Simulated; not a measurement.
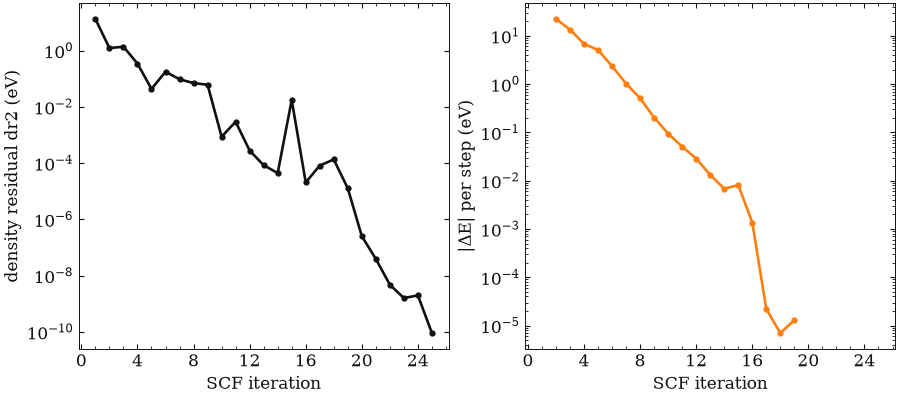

The plot shows the SCF iterations of a calculation: density residual dr2, step-to-step change of the Harris–Foulkes energy. Energy differences below 3 × 10⁻⁶ eV aren't drawn. dr2 is the charge part; the magnetisation has a residual of its own.

EuGaSn (12 atoms in the cell), run with an electronic-structure code.

```
crystal:
  lattice:
    - [4.5085224394, 0.0, 0.0]
    - [-2.2542612197, 3.9044949661, 0.0]
    - [0.0, 0.0, 17.1967267012]
  atoms:
    - { symbol: Eu, position: [0.0, 0.0, 0.0], spin: 7.53 }
    - { symbol: Eu, position: [0.0, 0.0, 0.5], spin: 7.53 }
    - { symbol: Eu, position: [0.0, 0.0, 0.25], spin: 7.37 }
    - { symbol: Eu, position: [0.0, 0.0, 0.75], spin: 7.37 }
    - { symbol: Ga, position: [0.6666666667, 0.3333333333, 0.1620816339] }
    - { symbol: Ga, position: [0.3333333333, 0.6666666667, 0.6620816339] }
    - { symbol: Ga, position: [0.6666666667, 0.3333333333, 0.3379183661] }
    - { symbol: Ga, position: [0.3333333333, 0.6666666667, 0.8379183661] }
    - { symbol: Sn, position: [0.3333333333, 0.6666666667, 0.1144395984] }
    - { symbol: Sn, position: [0.6666666667, 0.3333333333, 0.6144395984] }
    - { symbol: Sn, position: [0.3333333333, 0.6666666667, 0.3855604016] }
    - { symbol: Sn, position: [0.6666666667, 0.3333333333, 0.8855604016] }
basis:
  ecutwfc: 420
  xc_grid: 3
kpoints:
  mp_grid: { grid: [9, 9, 2] }
hamiltonian:
  xc: pbesol
scf:
  occupations: { method: gaussian, width: 0.05 }
  lower_state_search: "off"
output:
  forces: true
  eigenvalues: true
  stress: true
magnetization:
  spin_polarized: true
accuracy: high
```

Command:
```bash
dft run input.yaml --threads 8 --pin off --max-ram 14336MiB --backend cpu --events-out ev --progress --plain --runs-dir out
```

**Did the calculation converge?**

Converged, in 25 iterations. The residual falls unevenly and jumps up by a factor of two or more 4 times on the way down, most sharply at step 15 (by a factor of about 400). The program keeps the magnetisation out of the quasi-Newton mixer until iteration 13 and then restarts the mixer with it.

**What is the residual at the start and at the end?**

It starts near 10 and ends near 9 × 10⁻¹¹ eV.

Time and hardware: the run behind this (12 atoms in its input) took 31 s of wall time on 8 threads of AMD EPYC 7R32 (Zen 2), with a peak memory of 2.7 GiB. The host was shared, and the program was a development build.
